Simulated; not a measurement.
**LuSb (Fm-3m): coupling and resistivity against added charge**

How do λ and ρ of LuSb (Fm-3m) move with the band filling?

Program: an electronic-structure code. Level of theory: DFT PBEsol, scalar-relativistic, plane waves, PAW; PAW set soft_1. Results are calculated unless marked as measured.

### 1. The starting structure

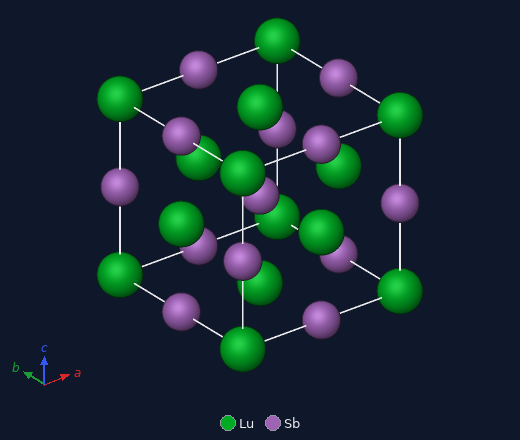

Start, viewed from a free direction; lutetium green, antimony purple. This picture shows the conventional cell, with its axes. Some periodic images of atoms are drawn too.

### 2. Relaxing cell and atoms

The structure is brought to rest under this functional.

input.yaml reads:

```yaml
crystal:
  lattice:
    - [0.0, 3.0393308489, 3.0393308489]
    - [3.0393308489, 0.0, 3.0393308489]
    - [3.0393308489, 3.0393308489, 0.0]
  atoms:
    - { symbol: Lu, position: [0.0, 0.0, 0.0] }
    - { symbol: Sb, position: [0.5, 0.5, 0.5] }
kpoints:
  mp_grid: { grid: [8, 8, 8] }
hamiltonian:
  xc: pbesol
  pseudopotentials: { kind: paw, paw: { folder: soft_1 }, xc_functional: pbe }
scf:
  occupations: { method: gaussian, width: 0.1 }
output:
  forces: true
  stress: true
  eigenvalues: true
  write_density: true
  write_potential: true
  elf: true
  volumetric_format: npy
relax:
  adjacent_minimum: "off"
  f_tol: 0.005
  max_steps: 80
  cell: { stress_tol: 0.05 }
```

Command:

```console
$ dft run input.yaml --threads 4 --pin off --max-ram 12288MiB --backend cpu --events-out ev --progress --plain --runs-dir out
```

Numbers of over 12 decimals in the logs are rounded to 6 here.

Output:

```text
[the first part of the log is left out]
  E_xc         = -305.110795
  E_vxc        = -343.855430  (∫ρ·V_xc dr)
  E_paw        = -11771.746800  (= ΣΔE_a)
  E_vpaw       = -87.930675  (= ΣTr[D̂ρ^β])
  E_aug_tail   = 0.000117  (compensation charges beyond the density's cutoff)
  E_ewald      = -5657.896008
  E_core_change = 1.523740  (= ΣΔE_core)
  E_smearing   = -0.002565  (= −TS)
  E_closure    = 0.000000  (closes the sum)
  Σ components = -21022.316639   (vs F -21022.316639, Δ=0.00e0)
--- Forces (eV/Å), atoms counted from 1 ---
  atom   1  Lu    -0.00000000     0.00000000     0.00000000
  atom   2  Sb     0.00000000    -0.00000000     0.00000000
  max |Σ_I F_I| component: 1.02e-28 eV/Å
--- Stress (GPa, compression-positive) ---
       -0.010044      -0.000000      -0.000000
       -0.000000      -0.010044      -0.000000
       -0.000000      -0.000000      -0.010044
  P = ⅓ Tr σ = -0.0100 GPa (-0.100 kbar)
--- Band table (eV; the first three rows and the last of 29) ---
  k-point 0: bands = ["-43.5235", "-15.1346", "-15.1346", "-15.0956", "-15.0956", "-15.0956", "-14.1658", "-14.1658", "-14.1658", "2.3410", "7.6969", "7.6969", "7.6969", "7.7136", "7.7456", "7.7456", "7.7456", "13.8589", "13.8589", "13.8589", "14.1124", "14.1124", "14.1124", "14.9097"]
  k-point 1: bands = ["-43.5233", "-15.1449", "-15.1449", "-15.0965", "-15.0952", "-15.0952", "-14.1754", "-14.1547", "-14.1547", "2.5327", "7.6947", "7.7022", "7.7022", "7.7157", "7.7426", "7.7426", "7.7458", "12.2006", "12.8593", "12.8593", "14.4240", "14.4240", "14.6296", "16.0643"]
  k-point 2: bands = ["-43.5227", "-15.1692", "-15.1692", "-15.0987", "-15.0936", "-15.0936", "-14.1983", "-14.1286", "-14.1286", "3.0677", "7.6904", "7.7160", "7.7160", "7.7208", "7.7358", "7.7358", "7.7462", "10.2583", "11.8718", "11.8718", "14.8277", "14.9857", "14.9857", "17.7862"]
  k-point 28: bands = ["-43.5216", "-15.1785", "-15.1334", "-15.0948", "-15.0948", "-15.0871", "-14.2066", "-14.2066", "-14.1391", "4.1866", "7.7108", "7.7219", "7.7219", "7.7326", "7.7326", "7.7347", "7.7524", "10.1077", "10.1077", "10.1878", "15.3650", "15.5219", "15.5219", "17.0824"]
--- Relaxed structure (4 steps of the walk, 4 accepted, 1 SCFs on fresh bases) ---
  F+E_penalty+E_count = -21022.31663886 eV   max|allowed force component| = 5.864e-29 eV/Å   (the final SCF, on the basis selected at the relaxed cell)
  cell:  # Å, volume = 53.9795 Å³
    - [0, 2.999620, 2.999620]
    - [2.999620, 0, 2.999620]
    - [2.999620, 2.999620, 0]
  atoms:
    - { symbol: Lu, position: [0, 0, 0] }
    - { symbol: Sb, position: [0.500000, 0.500000, 0.500000] }
```

Wall time 4.3 s (4 threads of Arm Neoverse V2, shared host); peak memory 0.31 GiB; 15 s of CPU time.

Relaxation path:

```
step  energy less that of the first step (eV)  largest force component (eV/Å)  pressure (GPa)  volume (Å³)
   1                                   0.0000                          0.0000           -2.49        56.15
   2                                  -0.0069                          0.0000            2.24        52.32
   3                                  -0.0178                          0.0000           -0.11        54.07
   4                                  -0.0179                          0.0000            0.00        53.98
   5                                  -0.0174                          0.0000           -0.01        53.98
```

The log counts 1 steps on a newly chosen plane-wave basis, not all of them marked here; energy and pressure can jump at such steps.

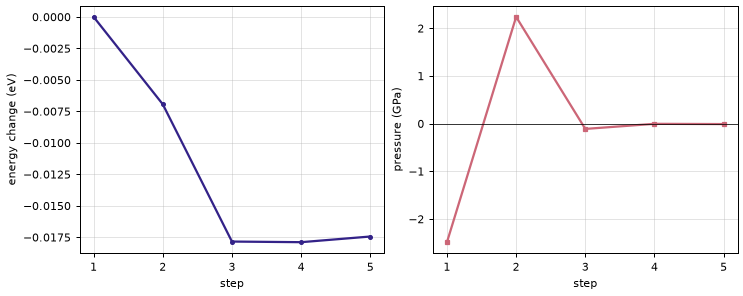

Energy and pressure along the relaxation.

```
conventional cell, symmetrised  before  after  change
                         a (Å)   6.079  5.999  -1.3 %
                         b (Å)   6.079  5.999  -1.3 %
                         c (Å)   6.079  5.999  -1.3 %
              volume (Å³/atom)   28.08  26.99  -3.9 %
```

Final coordinates:

```xyz
2
Lattice="0.0000 2.9996 2.9996 2.9996 0.0000 2.9996 2.9996 2.9996 0.0000" Properties=species:S:1:pos:R:3 pbc="T T T"
Lu    0.0000    0.0000    0.0000
Sb    2.9996    2.9996    2.9996
```

This step gave:

```yaml
pressure: -0.01004 GPa
volume_per_atom: 26.99 Å³/atom
metallic_on_mesh: yes
gap_on_the_k_mesh: 0 eV
```

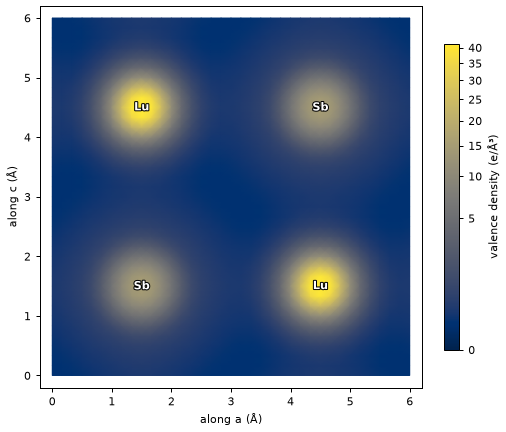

Valence density in the ac plane of the conventional cell at fractional y = 0.000, with atoms of Lu and Sb within 0.2 Å of it. It is the smooth field of the valence electrons, not physical close to the nuclei. The map starts off the cell's origin, so that atoms lie inside it. The colour scale is stretched toward low values.

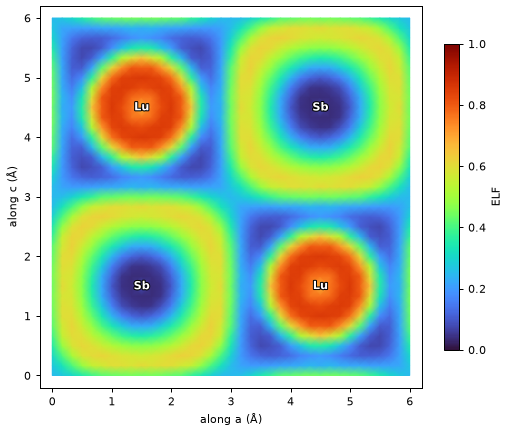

ELF in the ac plane of the conventional cell at fractional y = 0.000, with atoms of Lu and Sb within 0.2 Å of it. It is the smooth field of the valence electrons, not physical close to the nuclei. The map starts off the cell's origin, so that atoms lie inside it.

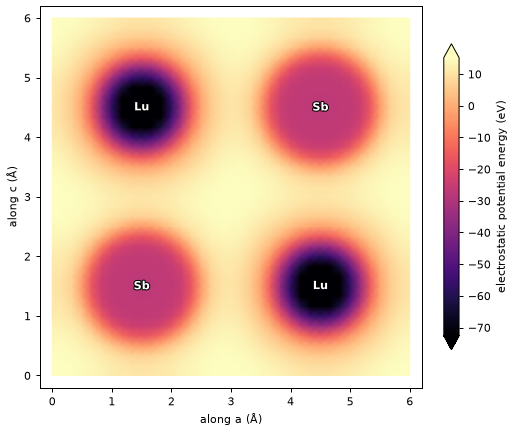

Electrostatic potential energy in the ac plane of the conventional cell at fractional y = 0.000, with atoms of Lu and Sb within 0.2 Å of it. With pseudopotentials it is smooth inside the atoms' cores, unlike the true potential. The map starts off the cell's origin, so that atoms lie inside it.

The largest force is now zero by symmetry and the largest stress component 0.010 GPa, small enough for phonons.

### 3. Resistivity: q 2×2×2, k 6×6×6, scattering 12×12×12

Phonons, couplings and the Boltzmann equation in one run.

input.yaml reads:

```yaml
crystal:
  lattice:
    - [0.0, 2.9996201539, 2.9996201539]
    - [2.9996201539, 0.0, 2.9996201539]
    - [2.9996201539, 2.9996201539, 0.0]
  atoms:
    - { symbol: Lu, position: [0.0, 0.0, 0.0] }
    - { symbol: Sb, position: [0.5, 0.5, 0.5] }
kpoints:
  mp_grid: { grid: [6, 6, 6] }
hamiltonian:
  xc: pbesol
  pseudopotentials: { kind: paw, paw: { folder: soft_1 }, xc_functional: pbe }
scf:
  occupations: { method: methfessel_paxton, width: 0.2 }
output:
  eigenvalues: true
phonons:
  method: dfpt
  qmesh: [2, 2, 2]
  temperatures: { t_max: 1000, t_step: 50 }
  qpath:
    path:
      - [[0.0, 0.0, 0.0], [0.5, 0.0, 0.5], [0.625, 0.25, 0.625]]
      - [[0.375, 0.375, 0.75], [0.0, 0.0, 0.0], [0.5, 0.5, 0.5], [0.5, 0.25, 0.75], [0.5, 0.0, 0.5]]
    npoints: 10
  electrical_resistivity:
    mesh: [12, 12, 12]
    temperatures: [20.0, 50.0, 77.0, 100.0, 150.0, 200.0, 300.0, 400.0, 600.0, 800.0]
```

Output:

```text
[...]
Crystal: 2 atoms, lattice volume = 53.979 Å³
Basis set: ecut = 420 eV, 1067 PW (Γ), exchange–correlation on 60×60×60 points (8 copies of the dense FFT grid, shifted against one another)
Bands: 24, of which v1, the nominal top of the filled ones, is band 20 counted from 1 (19 counted from 0)
Symmetry: 48 space group operations
k-points: 16 of 216
[...]
SCF iter   1: F=—  HF=-21022.836288 eV  |F-HF|=—  |Δ(HF+E_count)|=         —  Δρ=4.91e-2  dr2=1.60e0  ethr=3.10e-3  ⟨swp⟩=5.2  Hψ=1818  notcnv=0
[...]
SCF iter  10: F=-21022.307897 eV  HF=-21022.307897 eV  |F-HF|=7.28e-12  |Δ(HF+E_count)|=  1.09e-10  S|Δr|=    0.00e0  Δρ=5.86e-8  dr2=6.17e-13  ethr=1.00e-12  ⟨swp⟩=8.6  Hψ=3317  notcnv=0
SCF 1 converged in 10 iterations: F = -21022.307897 eV  dr2 = 6.17e-13
[...]
iter 1 solved again at ethr=4.21e-8 eV; its pass at ethr=3.10e-3 eV (dr2=1.68e-5 eV) is discarded
SCF iter   1: F=—  HF=-21022.307895 eV  |F-HF|=—  |Δ(HF+E_count)|=         —  Δρ=1.30e-6  dr2=3.60e-10  ethr=4.21e-8  ⟨swp⟩=6.0  Hψ=3855  notcnv=0
eigensolver tolerance schedule: the retry pair's looser diagonalisation over-reported the residual by 46709.02 of it (diagonalisation noise at 1.73 of the residual, at the tolerance the schedule requests for it); recorded, not acted on — ethr = c·dr2/N_el stays at c = 1.0e-1
[...]
SCF iter   2: F=—  HF=-21022.307897 eV  |F-HF|=—  |Δ(HF+E_count)|=   2.08e-6  S|Δr|=    0.00e0  Δρ=9.24e-7  dr2=2.29e-10  ethr=1.00e-12  ⟨swp⟩=5.1  Hψ=1567  notcnv=0
[...]
SCF iter   6: F=-21022.307897 eV  HF=-21022.307897 eV  |F-HF|=7.28e-12  |Δ(HF+E_count)|=    0.00e0  S|Δr|=    0.00e0  Δρ=1.29e-7  dr2=3.40e-12  ethr=1.00e-12  ⟨swp⟩=5.2  Hψ=1448  notcnv=0
SCF 2 converged in 6 iterations: F = -21022.307897 eV  dr2 = 3.40e-12
phonons: the bands overlap, so this run is a metal and interpolates without the dipole-dipole term. If the crystal is really an insulator or semiconductor, its LO-TO splitting is missing
NSCF: frozen V_eff on 16 k-points
WARN: eigensolver did not converge in 4 slots of this pass, the one above among them; of largest residual over every band (k=2): 1 band(s) unlocked (lowest unlocked band 23, counted from 0; max residual 4.60e-4 eV among the unlocked bands, 4.60e-4 eV over every band); of lowest unlocked band (k=2): band 23
[...]
DFPT response loops at q = (0, 0, 0) (fractional): preconditioner auto → Kerker (q_TF=auto, 2.595 Å⁻¹) (partly filled bands, converged f_vac=0.000); β = 1.00, the filter's whole step (`scf.mixing.beta` (0.50) is not read by the response loops under this deck's `scf.mixing.preconditioner`; to damp them name `kerker` or `kerker_dos`, under which they read `scf.mixing.beta`, and type it under 1.00, their step now; both keys bind the ground state too); Broyden in place of MSR1
[...]
SCF iter   1: F=—  HF=-21022.836288 eV  |F-HF|=—  |Δ(HF+E_count)|=         —  Δρ=4.91e-2  dr2=1.60e0  ethr=3.10e-3  ⟨swp⟩=5.2  Hψ=1818  notcnv=0
[...]
SCF iter  10: F=-21022.307897 eV  HF=-21022.307897 eV  |F-HF|=0.00e0  |Δ(HF+E_count)|=  1.09e-10  S|Δr|=    0.00e0  Δρ=5.86e-8  dr2=6.25e-13  ethr=1.00e-12  ⟨swp⟩=4.1  Hψ=1970  notcnv=0
SCF 3 converged in 10 iterations: F = -21022.307897 eV  dr2 = 6.25e-13
[...]
SCF converged after 10 iterations
Stability not checked: this state was not tested for a lower state beside it, because cold or Methfessel-Paxton smearing, or corrected tetrahedra, fill the levels in a way that the test cannot read (fill_not_monotonic; see scf.lower_state_search)
Free energy (F): -21022.307897 eV
[...]
Internal energy: -21022.305414 eV  (E = F + TS)
E sigma→0 (E₀):  -21022.307277 eV
Entropy (-TS):   -0.002484 eV (-1.242 meV/atom)
Fermi energy:    12.704939 eV
Step filling:    the computed levels leave a gap of 0.0000 eV = 0.0 smearing widths at the electron count; against every level under it full and every level over it empty, smearing changes F+E_penalty+E_count by -3.339 meV and its σ→0 estimate by -2.718 meV
[...]
--- Band table (eV; the first three rows and the last of 16) ---
  k-point 0: bands = [... 16 lower, 7.7495, 13.8574, 13.8574, 13.8574, 14.1139, 14.1139, 14.1139, 14.9114]
  k-point 1: bands = [... 16 lower, 7.7498, 11.5356, 12.4954, 12.4954, 14.5784, 14.5784, 14.6891, 16.6280]
  k-point 2: bands = [... 16 lower, 7.7504, 9.1343, 11.4098, 11.4098, 15.1008, 15.5010, 15.5010, 18.2414]
  k-point 15: bands = [... 16 lower, 7.7499, 9.7713, 10.5405, 10.6142, 14.3936, 15.3230, 16.4282, 17.0843]
--- Phonons (Γ-DFPT): 2 representative perturbations + reference (Σ response iterations 10) ---
  ASR residual: 2.882e-5 → 0.000e0 eV/Å²; symmetrization residual: 2.493e-7 eV/Å²
  ASR residual per site (eV/Å²): 3.28e-6 2.88e-5
  Γ frequencies (cm⁻¹): 0.00 0.00 0.00 147.89 147.89 147.89
--- Phonons (arbitrary-q DFPT): 3 irreducible q on the 2×2×2 mesh ---
  q = [0.0000, 0.0000, 0.0000] (star 1, of the zone-centre solve; hermiticity 8.63e-8, symmetrization 4.52e-12): -0.00 -0.00 0.00 147.89 147.89 147.89
  q = [0.0000, 0.0000, -0.5000] (star 4, 2 solved perturbations on 68 of 216 k-point pairs; hermiticity 3.10e-13, symmetrization 2.13e-12): 88.78 88.78 124.08 124.08 127.87 143.97
  q = [0.0000, -0.5000, -0.5000] (star 3, 4 solved perturbations in 152 linear systems a pass and spin channel, the states on 46 of 216 k-point pairs; hermiticity 1.32e-7, symmetrization 1.85e-12): 49.89 49.89 52.43 135.73 135.73 156.56
  sum rule: each row above includes the acoustic sum rule's correction from the zone centre's row sums; it moved no ω² by more than (0.25 cm⁻¹)²
  mesh force constants: q→R imaginary residual 4.16e-17; ASR residual 2.882e-5 → 0.000e0 eV/Å²; symmetrization residual 7.994e-15 eV/Å²
  interpolated dispersion: 62 rows × 6 modes
  density of states and harmonic sums: on the 18×18×18 q-mesh, interpolated from the force constants of a 2×2×2 supercell (no non-analytic term)
  largest difference from the sums on the solved wave vectors: F 7.99e-2 eV, S 1.12e-4 and C_V 3.23e-5 eV/K
  zero-point energy: 0.039671 eV/cell   skipped modes (ω ≤ 0): 3   left out of the sums: 8.57e-5 of the cell's modes: C_V's classical limit lies that fraction below 3 k_B per atom; for a crystal, a wire or a layer, F and S can be off by more, and a phonons.interpolated_qmesh denser along its periods is the remedy for the sampling
--- Electrical resistivity: potentials and phonons of a 2×2×2 supercell ---
  scattering by harmonic phonons alone, with no dipole-dipole term; scattering by other electrons, impurities, surfaces and spin disorder is left out, and so is spin–orbit coupling
  the resistivity is that of a variational response, whose dependence on the energy is improved iteratively
  at the Fermi level of each mesh (of a tensor a third of its trace):
           mesh   spin    states/(eV spin)  plasma energy (eV)         λ      λ_tr    ħω_log (meV)
       12×12×12                     0.1432              2.7392    0.1138    0.1217          12.607
          6×6×6                     0.1645              2.2612    0.1220    0.1271          13.779
          3×3×3                     0.2258              1.7090    0.1056    0.1172          13.881
  resistivity on the deck's mesh, µΩ·cm:
     T (K)       trace/3  mesh converged            xx            yy            zz    lowest order   relaxation time
     20.00     1.0426e-1              no     1.0426e-1     1.0426e-1     1.0426e-1       1.5200e-1         1.2095e-1
     50.00      1.2228e0              no      1.2228e0      1.2228e0      1.2228e0        1.4836e0          1.1928e0
     77.00      3.1193e0              no      3.1193e0      3.1193e0      3.1193e0        3.4084e0          2.9759e0
    100.00      4.8849e0              no      4.8849e0      4.8850e0      4.8849e0        5.1263e0          4.6360e0
    150.00      8.5863e0              no      8.5863e0      8.5863e0      8.5863e0        8.7607e0          8.1248e0
    200.00      1.2096e1              no      1.2096e1      1.2096e1      1.2096e1        1.2262e1          1.1438e1
    300.00      1.8859e1              no      1.8859e1      1.8859e1      1.8859e1        1.9072e1          1.7825e1
    400.00      2.5482e1              no      2.5482e1      2.5482e1      2.5482e1        2.5775e1          2.4077e1
    600.00      3.8555e1              no      3.8555e1      3.8555e1      3.8555e1        3.9062e1          3.6407e1
    800.00      5.1453e1              no      5.1453e1      5.1453e1      5.1453e1        5.2269e1          4.8565e1
  mean free path at 20 K (of a tensor a third of its trace): 5961 nm by what each carries, 4789 by the Fermi surface alone
[...]
Hall coefficient in a weak field at 50 K (a third of the trace): 1.793e-9 m³/C (as a tensor it moves by 0.5 % between the two finest meshes); by each state's relaxation time: 1.069e-9 m³/C; by a constant relaxation time: 1.744e-10 m³/C
[...]
the resistivity times a path that all electrons share, by the Fermi surface of the deck's mesh alone (a third of the trace): 4.992e-15 Ω·m²
  not converged in the mesh (λ; λ_tr; the resistivity at 20 K by 3.15 %; the resistivity at 50 K by 40.95 %; the resistivity at 77 K by 48.60 %; the resistivity at 100 K by 50.68 %; the resistivity at 150 K by 52.13 %; the resistivity at 200 K by 52.48 %; the resistivity at 300 K by 52.41 %; the resistivity at 400 K by 51.98 %; the resistivity at 600 K by 50.73 %; the resistivity at 800 K by 49.29 %): between neighbo [...]
  vibrations of 8 cells: unjudged by the run; compare a larger repeat
  the changes of the potential over all sites missed a rigid shift's by 0.00 % (the site terms' by 0.00 %)
  at the force constants' own smearing the fine mesh and the k-points of their solves give squared frequencies that differ by 9.9 % of the larger at the most, at (0, -0.5, -0.5)
```

Run time: 59 s. Hardware: 4 threads; peak memory 1.7 GiB; 3.7 min of CPU time.

In the SCF lines HF is the Harris–Foulkes energy and dr2 the Hartree energy of the density residual, in eV; the loop may stop once dr2 is under the threshold and the program's other checks hold. Hψ counts applications of the Hamiltonian.

This step gave:

| Item | Value |
| --- | --- |
| zero point energy | 0.03967 eV/cell |
| share of imaginary modes in the plain interpolation between solved wavevectors | 0 |
| highest frequency, solved or plainly interpolated | 156.6 cm⁻¹ |
| Debye temperature (second moment) | 209 K |
| resistivity at 300 K | 18.86 μΩ cm |
| coupling constant λ | 0.1138 |
| density of states at the Fermi level | 0.1432 states/eV a spin and cell |
| log mean phonon energy ħω_log | 12.61 meV |
| transport coupling constant λ_tr | 0.1217, 0.1217, 0.1217 (xx, yy, zz) |
| Drude plasma energy | 2.739, 2.739, 2.739 eV (xx, yy, zz) |
| resistivity times mean free path | 49.92, 49.92, 49.92 × 10⁻¹⁶ Ω m² (xx, yy, zz) |
| second-moment phonon energy ħω₂ | 15.26 meV, from the broadened α²F curve |
| coupling λ by branch | 0.0113, 0.0127, 0.0153, 0.0302, 0.0264, 0.018 (branches by rank of frequency) |

Solved on the 2×2×2 mesh alone; all other wavevectors are interpolated. Phonon branches along the path, in cm⁻¹:

```
    point  branch 1  branch 2  branch 3  branch 4  branch 5  branch 6
        Γ         0         0         0       148       148       148
        X        50        50        52       136       136       157
        U        59        64        82       130       138       154
jump to K        59        64        82       130       138       154
        Γ         0         0         0       148       148       148
        L        89        89       124       124       128       144
        W        58        58        92       119       150       150
        X        50        50        52       136       136       157
```

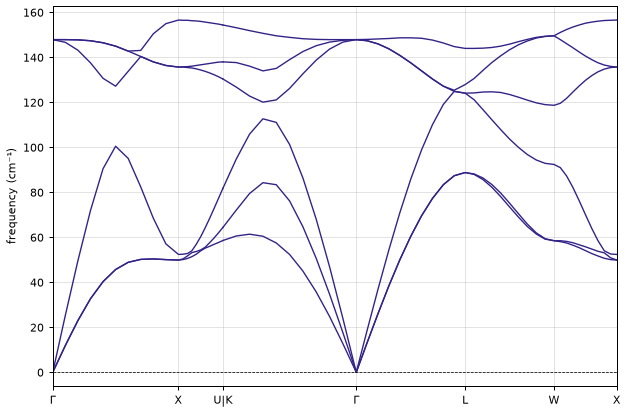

Phonon branches along the path.

The Eliashberg function α²F has structure finer than the step of the table below, so its rows give means over 1 meV, whole bins alone (the curve runs from 0.077 to 19.5 meV). Peaks (meV: height): α²F 18.0: 0.521; α²F tr 18.0: 0.585.

The Eliashberg function α²F by phonon energy; means over each step:

```
phonon energy (meV)      α²F   α²F tr
                  1   5.5e-5   1.2e-5
                  2  0.00109   4.9e-4
                  3  0.00316  0.00227
                  4  0.00504  0.00439
                  5  0.00766  0.00752
                  6   0.0218   0.0264
                  7   0.0296   0.0356
                  8   0.0188   0.0231
                  9   0.0134   0.0159
                 10   0.0108   0.0120
                 11  0.00959  0.00962
                 12   0.0110  0.00988
                 13  0.00835  0.00737
                 14   9.3e-4   9.6e-4
                 15        0        0
                 16  0.00634  0.00483
                 17    0.110   0.0980
                 18    0.410    0.448
                 19    0.143    0.163
```

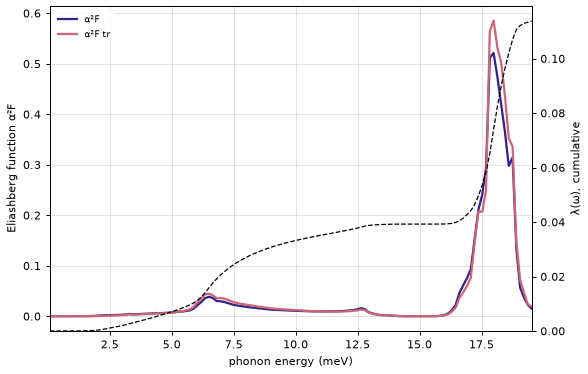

Eliashberg function α²F, plotted against phonon energy. The dashed line is the running λ.

Phonon-limited, linearised Boltzmann equation on a 12x12x12 mesh. The resistivity, along x by temperature:

```
temperature (K)  resistivity, along x (μΩ cm)
             20                         0.104
             50                          1.22
             77                          3.12
            100                          4.88
            150                          8.59
            200                          12.1
            300                          18.9
            400                          25.5
            600                          38.5
            800                          51.5
```

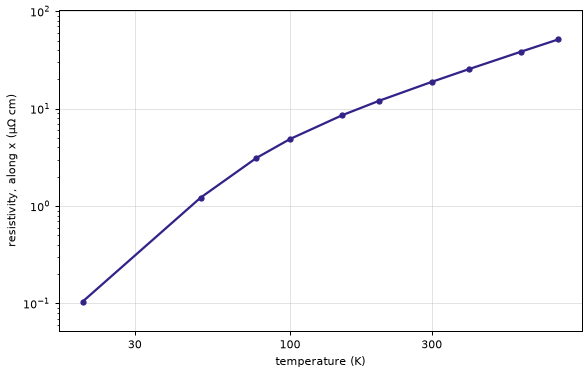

Resistivity, along x against temperature.

[end of part 1 of 5]

[Logs are printed without paths, hosts, clocks, repeated set-up lines and the standing remarks that a program may print on its own settings, such as how far it seeks lower states.]

[Hosts, paths, dates, database ids (printed as entryN), source tags and the programs' standing remarks are cut or masked in the printed files.]
